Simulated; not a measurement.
# LaVO4 (I4_1/amd): the host for defect calculations, part 2 of 2

Aim: the runs on the perfect crystal LaVO4 (I4_1/amd) that a defect calculation needs first.

Plane-wave PAW DFT, LDA; relaxation of the host's cell and atoms; PAW set soft_1 (the session's first sound run).

So far: The starting structure; Host cell relaxation; Primitive cell on a dense mesh; Self-consistent run.

### 5. Defect free supercell relaxed from its symmetric sites

This cell, the one that will hold the defects, is built from the relaxed host. Its coarser k-points can move the atoms a little, so it is relaxed from the symmetric sites, as the reference for the test of stability.

This step: plane-wave PAW DFT, LDA; relaxation of the defect-free supercell from its symmetric sites; PAW set soft_1.

Input file pristine.symmetric/input.yaml:

```yaml
crystal:
  lattice:
    - [7.3538425017, 0.0, 0.0]
    - [0.0, 7.3538425017, 0.0]
    - [0.0, 0.0, 6.4433375823]
  atoms:
    - { symbol: La, position: [0.0, 0.0, 0.0] }
    - { symbol: La, position: [0.5, 0.5, 0.5] }
    - { symbol: La, position: [0.0, 0.5, 0.25] }
    - { symbol: La, position: [0.5, 0.0, 0.75] }
    - { symbol: V, position: [0.0, 0.5, 0.75] }
    - { symbol: V, position: [0.5, 0.0, 0.25] }
    - { symbol: V, position: [0.0, 0.0, 0.5] }
    - { symbol: V, position: [0.5, 0.5, 0.0] }
    - { symbol: O, position: [0.0, 0.178006548, 0.3318451041] }
    - { symbol: O, position: [0.5, 0.678006548, 0.8318451041] }
    - { symbol: O, position: [0.321993452, 0.0, 0.0818451041] }
    - { symbol: O, position: [0.821993452, 0.5, 0.5818451041] }
    - { symbol: O, position: [0.178006548, 0.5, 0.5818451041] }
    - { symbol: O, position: [0.678006548, 0.0, 0.0818451041] }
    - { symbol: O, position: [0.0, 0.821993452, 0.3318451041] }
    - { symbol: O, position: [0.5, 0.321993452, 0.8318451041] }
    - { symbol: O, position: [0.178006548, 0.0, 0.6681548959] }
    - { symbol: O, position: [0.678006548, 0.5, 0.1681548959] }
    - { symbol: O, position: [0.0, 0.321993452, 0.9181548959] }
    - { symbol: O, position: [0.5, 0.821993452, 0.4181548959] }
    - { symbol: O, position: [0.0, 0.678006548, 0.9181548959] }
    - { symbol: O, position: [0.5, 0.178006548, 0.4181548959] }
    - { symbol: O, position: [0.321993452, 0.5, 0.1681548959] }
    - { symbol: O, position: [0.821993452, 0.0, 0.6681548959] }
basis:
  ecutwfc: 420
  xc_grid: 2
hamiltonian:
  xc: lda
  pseudopotentials: { kind: paw, paw: { folder: soft_1 }, xc_functional: pbe }
kpoints:
  mp_grid: { grid: [1, 1, 1], shift: [0.25, 0.25, 0.25] }
scf:
  occupations: { method: fermi_dirac, width: 0.01 }
  max_iter: 80
output:
  forces: true
relax:
  f_tol: 0.01
  max_steps: 60
  escape_saddle: false
checkpoint:
  write: "../pristine.symmetric.run"
  compress: false
  write_wavefunctions: false
  write_every: 100000
```

Command:

```sh
$ dft run input.yaml --threads 8 --pin off --max-ram 15073MiB --backend cpu --events-out ev --progress --plain --runs-dir out
```

Numbers of over 12 decimals in the logs are rounded to 6 here.

Log:

```text
[...]
Crystal: 24 atoms, lattice volume = 348.449 Å³
Basis set: ecut = 420 eV, 6893 PW (Γ), exchange–correlation on 100×100×90 points (8 copies of the dense FFT grid, shifted against one another)
Bands: 120, of which v1, the nominal top of the filled ones, is band 96 counted from 1 (95 counted from 0)
Symmetry: 8 space group operations
k-points: 1
[...]
SCF iter   1: F=—  HF=-44668.706418 eV  |F-HF|=—  |Δ(HF+E_count)|=         —  Δρ=5.03e-2  dr2=1.28e1  ethr=3.10e-3  ⟨swp⟩=6.0  Hψ=397  notcnv=0
[...]
SCF iter   9: F=-44664.455372 eV  HF=-44664.455372 eV  |F-HF|=1.18e-7  |Δ(HF+E_count)|=   2.49e-7  Δρ=9.29e-6  dr2=3.14e-7  ethr=1.30e-9  ⟨swp⟩=4.0  Hψ=386  notcnv=0
SCF 1 converged in 9 iterations: F = -44664.455372 eV  dr2 = 3.14e-7
[...]
relax step   1: F+E_penalty+E_count = -44664.45537221 eV  Δ(F+E_penalty+E_count) = +0.000e0 eV  max|allowed force component| = 5.117e-2 eV/Å  Δτ_max = 0.0000 Å  (9 SCF iters, dr2 threshold 2.50e-6 eV, accepted)
[...]
relax step   2: F+E_penalty+E_count = -44664.45622573 eV  Δ(F+E_penalty+E_count) = -8.535e-4 eV  max|allowed force component| = 2.426e-2 eV/Å  Δτ_max = 0.0141 Å  (7 SCF iters, dr2 threshold 1.64e-7 eV, accepted)
relax step   3: F+E_penalty+E_count = -44664.45654737 eV  Δ(F+E_penalty+E_count) = -3.216e-4 eV  max|allowed force component| = 4.157e-2 eV/Å  Δτ_max = 0.0065 Å  (7 SCF iters, accepted)
relax step   4: F+E_penalty+E_count = -44664.45680688 eV  Δ(F+E_penalty+E_count) = -2.595e-4 eV  max|allowed force component| = 5.798e-3 eV/Å  Δτ_max = 0.0016 Å  (6 SCF iters, dr2 threshold 3.88e-7 eV, accepted)
[...]
SCF iter   2: F=-44664.456807 eV  HF=-44664.456807 eV  |F-HF|=3.58e-8  |Δ(HF+E_count)|=   1.28e-9  Δρ=3.40e-6  dr2=5.04e-8  ethr=3.08e-11  ⟨swp⟩=4.0  Hψ=348  notcnv=0
SCF 5 converged in 2 iterations: F = -44664.456807 eV  dr2 = 5.04e-8
relax step   5: F+E_penalty+E_count = -44664.45680688 eV  Δ(F+E_penalty+E_count) = +1.222e-9 eV  max|allowed force component| = 5.838e-3 eV/Å  Δτ_max = 0.0000 Å  (2 SCF iters, accepted)
SCF converged after 2 iterations
Free energy (F): -44664.456807 eV
[...]
Internal energy: -44664.456807 eV  (E = F + TS)
E sigma→0 (E₀):  -44664.456807 eV
Fermi energy:    7.610257 eV
[...]
--- Forces (eV/Å), atoms counted from 1 ---
  atom   1  La    -0.00583810     0.00583810     0.00000000
  atom   2  La    -0.00583810     0.00583810     0.00000000
  atom   3  La     0.00583810    -0.00583810    -0.00000000
  atom   4  La     0.00583810    -0.00583810    -0.00000000
  atom   5  V      0.00430920    -0.00430920     0.00000000
  atom   6  V      0.00430920    -0.00430920     0.00000000
  atom   7  V     -0.00430920     0.00430920    -0.00000000
  atom   8  V     -0.00430920     0.00430920    -0.00000000
  atom   9  O      0.00298930    -0.00447138    -0.00570630
  atom  10  O      0.00298930    -0.00447138    -0.00570630
  atom  11  O     -0.00536417    -0.00000924     0.00314924
  atom  12  O     -0.00536417    -0.00000924     0.00314924
  atom  13  O     -0.00447138     0.00298930    -0.00570630
  atom  14  O     -0.00447138     0.00298930    -0.00570630
  atom  15  O     -0.00000924    -0.00536417     0.00314924
  atom  16  O     -0.00000924    -0.00536417     0.00314924
  atom  17  O      0.00536417     0.00000924    -0.00314924
  atom  18  O      0.00536417     0.00000924    -0.00314924
  atom  19  O     -0.00298930     0.00447138     0.00570630
  atom  20  O     -0.00298930     0.00447138     0.00570630
  atom  21  O      0.00000924     0.00536417    -0.00314924
  atom  22  O      0.00000924     0.00536417    -0.00314924
  atom  23  O      0.00447138    -0.00298930     0.00570630
  atom  24  O      0.00447138    -0.00298930     0.00570630
  max |Σ_I F_I| component: 6.94e-18 eV/Å
--- Relaxed structure (5 steps of the walk, 5 accepted, 0 SCFs on fresh bases) ---
  F+E_penalty+E_count = -44664.45680688 eV   max|allowed force component| = 5.838e-3 eV/Å
  atoms:
    - { symbol: La, position: [9.253425711301551e-5, -9.253425711301544e-5, 0] }
    - { symbol: La, position: [0.500093, 0.499907, 0.5] }
    - { symbol: La, position: [-9.253425711301539e-5, 0.500093, 0.25] }
    - { symbol: La, position: [0.499907, 9.253425711301556e-5, 0.75] }
    - { symbol: V, position: [-0.000403, 0.500403, 0.75] }
    - { symbol: V, position: [0.499597, 0.000403, 0.25] }
    - { symbol: V, position: [0.000403, -0.000403, 0.5] }
    - { symbol: V, position: [0.500403, 0.499597, 0] }
    - { symbol: O, position: [0.001258, 0.178133, 0.332964] }
    - { symbol: O, position: [0.501258, 0.678133, 0.832964] }
    - { symbol: O, position: [0.322123, 0.001037, 0.080766] }
    - { symbol: O, position: [0.822123, 0.501037, 0.580766] }
    - { symbol: O, position: [0.178133, 0.501258, 0.582964] }
    - { symbol: O, position: [0.678133, 0.001258, 0.082964] }
    - { symbol: O, position: [0.001037, 0.822123, 0.330766] }
    - { symbol: O, position: [0.501037, 0.322123, 0.830766] }
    - { symbol: O, position: [0.177877, -0.001037, 0.669234] }
    - { symbol: O, position: [0.677877, 0.498963, 0.169234] }
    - { symbol: O, position: [-0.001258, 0.321867, 0.917036] }
    - { symbol: O, position: [0.498742, 0.821867, 0.417036] }
    - { symbol: O, position: [-0.001037, 0.677877, 0.919234] }
    - { symbol: O, position: [0.498963, 0.177877, 0.419234] }
    - { symbol: O, position: [0.321867, 0.498742, 0.167036] }
    - { symbol: O, position: [0.821867, -0.001258, 0.667036] }
```

Elapsed: 2.8 s, on 8 threads of Arm Neoverse V2, shared host; peak memory 0.59 GiB.

Relaxation path:

```tsv
step	energy less that of the first step (eV)	largest force component (eV/Å)
1	0.0000	0.0512
2	-0.0009	0.0243
3	-0.0012	0.0416
4	-0.0014	0.0058
5	-0.0014	0.0058
```

Forces are held to the 8 operations that the run works with; a distortion that breaks them can't arise in this run.

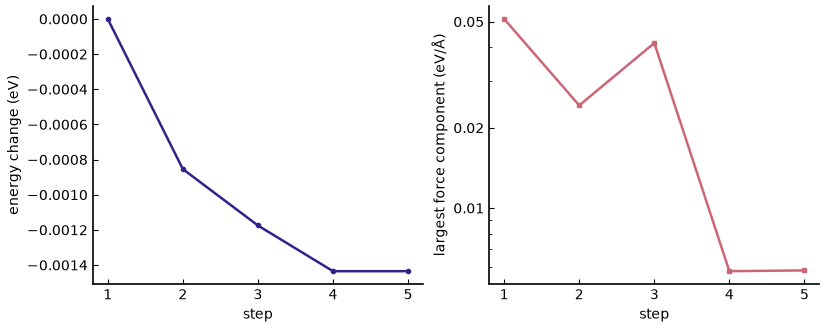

Energy and largest force along the relaxation.

The atoms that moved most (Å):

```tsv
atom	dx	dy	dz	length
O13	0.001	0.009	0.007	0.012
O14	0.001	0.009	0.007	0.012
O9	0.009	0.001	0.007	0.012
O23	-0.001	-0.009	-0.007	0.012
O20	-0.009	-0.001	-0.007	0.012
O10	0.009	0.001	0.007	0.012
O24	-0.001	-0.009	-0.007	0.012
O19	-0.009	-0.001	-0.007	0.012
```

Final coordinates:

```
La V O
1.0
     7.35384    0.00000    0.00000
     0.00000    7.35384    0.00000
     0.00000    0.00000    6.44334
La V O
4 4 16
Direct
  0.00009 0.99991 0.00000
  0.50009 0.49991 0.50000
  0.99991 0.50009 0.25000
  0.49991 0.00009 0.75000
  0.99960 0.50040 0.75000
  0.49960 0.00040 0.25000
  0.00040 0.99960 0.50000
  0.50040 0.49960 0.00000
  0.00126 0.17813 0.33296
  0.50126 0.67813 0.83296
  0.32212 0.00104 0.08077
  0.82212 0.50104 0.58077
  0.17813 0.50126 0.58296
  0.67813 0.00126 0.08296
  0.00104 0.82212 0.33077
  0.50104 0.32212 0.83077
  0.17788 0.99896 0.66923
  0.67788 0.49896 0.16923
  0.99874 0.32187 0.91704
  0.49874 0.82187 0.41704
  0.99896 0.67788 0.91923
  0.49896 0.17788 0.41923
  0.32187 0.49874 0.16704
  0.82187 0.99874 0.66704
```

### 6. Defect free supercell relaxed from displaced atoms

This step: plane-wave PAW DFT, LDA; relaxation of the defect-free supercell from random displacements, a test of the host's stability; PAW set soft_1.

pristine.rattled/input.yaml, as its differences from pristine.symmetric/input.yaml of step 5:

```diff
@@ -45,6 +45,6 @@
   f_tol: 0.01
-  max_steps: 60
-  escape_saddle: false
+  max_steps: 120
+  random_displacement: { amplitude: 0.08, seed: 3775 }
 checkpoint:
-  write: "../pristine.symmetric.run"
+  write: "../pristine.rattled.run"
   compress: false
```

Log:

```text
[...]
Crystal: 24 atoms, lattice volume = 348.449 Å³
Basis set: ecut = 420 eV, 6893 PW (Γ), exchange–correlation on 100×100×90 points (8 copies of the dense FFT grid, shifted against one another)
Bands: 120, of which v1, the nominal top of the filled ones, is band 96 counted from 1 (95 counted from 0)
Symmetry: 1 space group operations
k-points: 1
[...]
SCF iter   1: F=—  HF=-44667.477757 eV  |F-HF|=—  |Δ(HF+E_count)|=         —  Δρ=5.28e-2  dr2=1.45e1  ethr=3.10e-3  ⟨swp⟩=6.0  Hψ=395  notcnv=0
[...]
SCF iter   9: F=-44662.801598 eV  HF=-44662.801599 eV  |F-HF|=1.36e-6  |Δ(HF+E_count)|=   1.38e-6  Δρ=2.76e-5  dr2=2.42e-6  ethr=1.30e-9  ⟨swp⟩=5.0  Hψ=411  notcnv=0
SCF 1 converged in 9 iterations: F = -44662.801598 eV  dr2 = 2.42e-6
[...]
relax step   1: F+E_penalty+E_count = -44662.80159803 eV  Δ(F+E_penalty+E_count) = +0.000e0 eV  max|allowed force component| = 4.065e0 eV/Å  Δτ_max = 0.0000 Å  (9 SCF iters, dr2 threshold 2.50e-6 eV, accepted)
[...]
relax step   2: F+E_penalty+E_count = -44663.90230991 eV  Δ(F+E_penalty+E_count) = -1.101e0 eV  max|allowed force component| = 2.376e0 eV/Å  Δτ_max = 0.1748 Å  (9 SCF iters, dr2 threshold 1.00e-4 eV, accepted)
relax step   3: F+E_penalty+E_count = -44664.42665321 eV  Δ(F+E_penalty+E_count) = -5.243e-1 eV  max|allowed force component| = 4.360e-1 eV/Å  Δτ_max = 0.1486 Å  (8 SCF iters, dr2 threshold 1.00e-4 eV, accepted)
relax step   4: F+E_penalty+E_count = -44664.45389342 eV  Δ(F+E_penalty+E_count) = -2.724e-2 eV  max|allowed force component| = 1.212e-1 eV/Å  Δτ_max = 0.0427 Å  (6 SCF iters, dr2 threshold 1.19e-5 eV, accepted)
relax step   5: F+E_penalty+E_count = -44664.45636665 eV  Δ(F+E_penalty+E_count) = -2.473e-3 eV  max|allowed force component| = 3.724e-2 eV/Å  Δτ_max = 0.0096 Å  (6 SCF iters, dr2 threshold 9.17e-7 eV, accepted)
relax step   6: F+E_penalty+E_count = -44664.45566076 eV  Δ(F+E_penalty+E_count) = +7.059e-4 eV  max|allowed force component| = 6.138e-2 eV/Å  Δτ_max = 0.0139 Å  (8 SCF iters, dr2 threshold 1.07e-7 eV, rejected (line search))
relax step   7: F+E_penalty+E_count = -44664.45682300 eV  Δ(F+E_penalty+E_count) = -4.563e-4 eV  max|allowed force component| = 1.567e-2 eV/Å  Δτ_max = 0.0058 Å  (8 SCF iters, accepted)
relax step   8: F+E_penalty+E_count = -44664.45686689 eV  Δ(F+E_penalty+E_count) = -4.390e-5 eV  max|allowed force component| = 1.277e-2 eV/Å  Δτ_max = 0.0019 Å  (6 SCF iters, accepted)
SCF iter   1: F=—  HF=-44664.457548 eV  |F-HF|=—  |Δ(HF+E_count)|=         —  Δρ=1.39e-4  dr2=3.68e-5  ethr=3.23e-7  ⟨swp⟩=2.0  Hψ=230  notcnv=0  defer=16
[...]
SCF iter   6: F=-44664.456888 eV  HF=-44664.456888 eV  |F-HF|=2.57e-8  |Δ(HF+E_count)|=   2.00e-8  Δρ=3.00e-6  dr2=3.46e-8  ethr=5.21e-11  ⟨swp⟩=4.0  Hψ=331  notcnv=0
SCF 9 converged in 6 iterations: F = -44664.456888 eV  dr2 = 3.46e-8
relax step   9: F+E_penalty+E_count = -44664.45688792 eV  Δ(F+E_penalty+E_count) = -2.103e-5 eV  max|allowed force component| = 6.232e-3 eV/Å  Δτ_max = 0.0013 Å  (6 SCF iters, accepted)
SCF converged after 6 iterations
Free energy (F): -44664.456888 eV
[...]
Internal energy: -44664.456888 eV  (E = F + TS)
E sigma→0 (E₀):  -44664.456888 eV
Fermi energy:    7.610178 eV
[...]
--- Forces (eV/Å), atoms counted from 1 ---
  atom   1  La     0.00031819     0.00169267     0.00074501
  atom   2  La    -0.00181616    -0.00142712    -0.00008174
  atom   3  La    -0.00109188     0.00277444    -0.00095728
  atom   4  La     0.00303727    -0.00119775     0.00071691
  atom   5  V      0.00394705     0.00116703     0.00050518
  atom   6  V      0.00392465     0.00244683    -0.00064981
  atom   7  V     -0.00623301    -0.00245919    -0.00459571
  atom   8  V     -0.00353014     0.00082960     0.00169104
  atom   9  O      0.00071463     0.00062058    -0.00031093
  atom  10  O     -0.00048500     0.00006679    -0.00045604
  atom  11  O     -0.00173341    -0.00077843    -0.00069222
  atom  12  O     -0.00250032    -0.00011608    -0.00228751
  atom  13  O     -0.00193900    -0.00008327     0.00244272
  atom  14  O     -0.00185484    -0.00038219     0.00075757
  atom  15  O      0.00059368     0.00121766     0.00201278
  atom  16  O     -0.00091906    -0.00086896    -0.00079800
  atom  17  O      0.00282638     0.00073265     0.00305618
  atom  18  O      0.00254264     0.00004931     0.00179737
  atom  19  O      0.00017318    -0.00108086     0.00037530
  atom  20  O     -0.00083411    -0.00101165     0.00093752
  atom  21  O      0.00049625    -0.00058810     0.00038917
  atom  22  O     -0.00030791    -0.00124977    -0.00090207
  atom  23  O      0.00218347    -0.00063731    -0.00225938
  atom  24  O      0.00245447     0.00026965    -0.00143319
  max |Σ_I F_I| component: 3.30e-5 eV/Å
--- Relaxed structure (9 steps of the walk, 8 accepted, 0 SCFs on fresh bases) ---
  F+E_penalty+E_count = -44664.45688792 eV   max|allowed force component| = 6.232e-3 eV/Å
  atoms:
    - { symbol: La, position: [0.000318, -0.001072, -0.001143] }
    - { symbol: La, position: [0.500899, 0.499726, 0.498835] }
    - { symbol: La, position: [0.000920, 0.498891, 0.248848] }
    - { symbol: La, position: [0.500333, -0.000307, 0.748838] }
    - { symbol: V, position: [0.000430, 0.499410, 0.748835] }
    - { symbol: V, position: [0.499905, 0.000136, 0.248844] }
    - { symbol: V, position: [0.000807, -0.001508, 0.498867] }
    - { symbol: V, position: [0.501329, 0.499218, -0.001165] }
    - { symbol: O, position: [0.001677, 0.176918, 0.331656] }
    - { symbol: O, position: [0.502159, 0.677646, 0.831597] }
    - { symbol: O, position: [0.322339, 0.000620, 0.079760] }
    - { symbol: O, position: [0.822856, 0.499911, 0.579804] }
    - { symbol: O, position: [0.178856, 0.500301, 0.581565] }
    - { symbol: O, position: [0.678336, 0.000965, 0.081624] }
    - { symbol: O, position: [0.001264, 0.820926, 0.329740] }
    - { symbol: O, position: [0.501834, 0.321643, 0.829792] }
    - { symbol: O, position: [0.178389, -0.002051, 0.667876] }
    - { symbol: O, position: [0.678893, 0.498678, 0.167906] }
    - { symbol: O, position: [-0.000399, 0.320993, 0.916086] }
    - { symbol: O, position: [0.499149, 0.821709, 0.416045] }
    - { symbol: O, position: [-0.000135, 0.676998, 0.917871] }
    - { symbol: O, position: [0.499411, 0.177708, 0.417947] }
    - { symbol: O, position: [0.322898, 0.498384, 0.166080] }
    - { symbol: O, position: [0.822378, -0.002270, 0.666121] }
```

Run time: 7.8 s. Hardware: 8 threads; peak memory 0.59 GiB.

Step by step:

```tsv
step	energy less that of the first step (eV)	largest force component (eV/Å)
1	0.0000	4.0646
2	-1.1007	2.3762
3	-1.6251	0.4360
4	-1.6523	0.1212
5	-1.6548	0.0372
6	-1.6541	0.0614
7	-1.6552	0.0157
8	-1.6553	0.0128
9	-1.6553	0.0062
```

Relaxation step 6 was tried and not accepted.

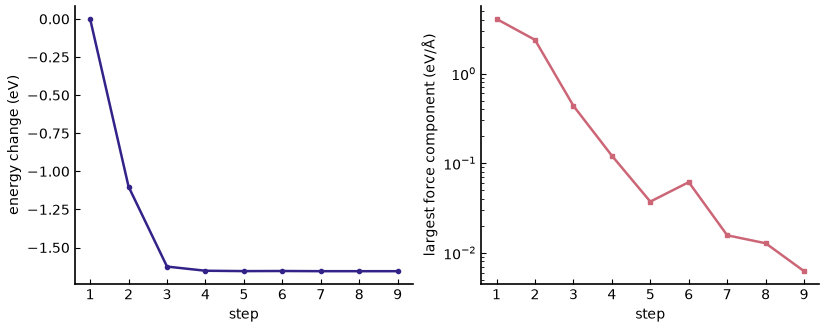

Energy and largest force along the relaxation.

The atoms that moved most (Å, from the sites as typed, ahead of the random displacement, the mean shift of all atoms taken out):

```tsv
atom	dx	dy	dz	length
O14	-0.002	0.012	0.006	0.014
O24	-0.002	-0.012	-0.006	0.013
O10	0.011	0.002	0.006	0.013
O20	-0.011	0.003	-0.006	0.013
O17	-0.002	-0.010	0.006	0.012
O11	-0.002	0.010	-0.006	0.011
O22	-0.009	0.003	0.006	0.011
O16	0.009	0.002	-0.006	0.011
```

Final coordinates:

```xyz
24
Lattice="7.3538 0.0000 0.0000 0.0000 7.3538 0.0000 0.0000 0.0000 6.4433" Properties=species:S:1:pos:R:3 pbc="T T T"
La    0.0023   -0.0079   -0.0074
La    3.6835    3.6749    3.2142
La    0.0068    3.6688    1.6034
La    3.6794   -0.0023    4.8250
V     0.0032    3.6726    4.8250
V     3.6762    0.0010    1.6034
V     0.0059   -0.0111    3.2144
V     3.6867    3.6712   -0.0075
O     0.0123    1.3010    2.1370
O     3.6928    4.9833    5.3583
O     2.3704    0.0046    0.5139
O     6.0512    3.6763    3.7359
O     1.3153    3.6791    3.7472
O     4.9884    0.0071    0.5259
O     0.0093    6.0370    2.1246
O     3.6904    2.3653    5.3466
O     1.3118   -0.0151    4.3033
O     4.9925    3.6672    1.0819
O    -0.0029    2.3605    5.9027
O     3.6707    6.0427    2.6807
O    -0.0010    4.9785    5.9142
O     3.6726    1.3068    2.6930
O     2.3745    3.6650    1.0701
O     6.0476   -0.0167    4.2920
```

The relaxation ends 69 meV an atom lower than the displaced start, with a largest force component of 0.0062 eV/Å.

### 7. Outcome

```json
{
 "primitive cell vectors, lengths": "6.117, 6.117, 6.117 Å",
 "supercell relaxed in its symmetry less the displaced and relaxed one": "0.000 eV",
 "energy an atom at one point at (¼, ¼, ¼) less that on the dense mesh": "0.000 eV"
}
```

**Reading.** Step 2: The cell shrank by 4.5 % in volume. Step 2: From the first step to the last the energy fell by 0.168 eV, across changes of basis, and the largest move was 0.006 Å (O5 and 7 other atoms alike). Step 6: The energy fell by 1.655 eV from the randomly displaced start; against the sites as typed, O14 ends farthest off, by 0.01 Å, once the mean shift is taken out. The displaced cell ends within 0.01 eV of the symmetric one relaxed in its symmetry, so no lower structure shows in this supercell. All at zero temperature.

[Logs are printed without paths, hosts, clocks, repeated set-up lines and the standing remarks that a program may print on its own settings, such as how far it seeks lower states.]

[Hosts, paths, dates, database ids (printed as entryN), source tags and the programs' standing remarks are cut or masked in the printed files.]

[Runs of the host that timed out are not shown.]

[For some hosts the program warned that the k-mesh of the response run may be too coarse for force constants and the static dielectric constant; such warnings are not always shown.]
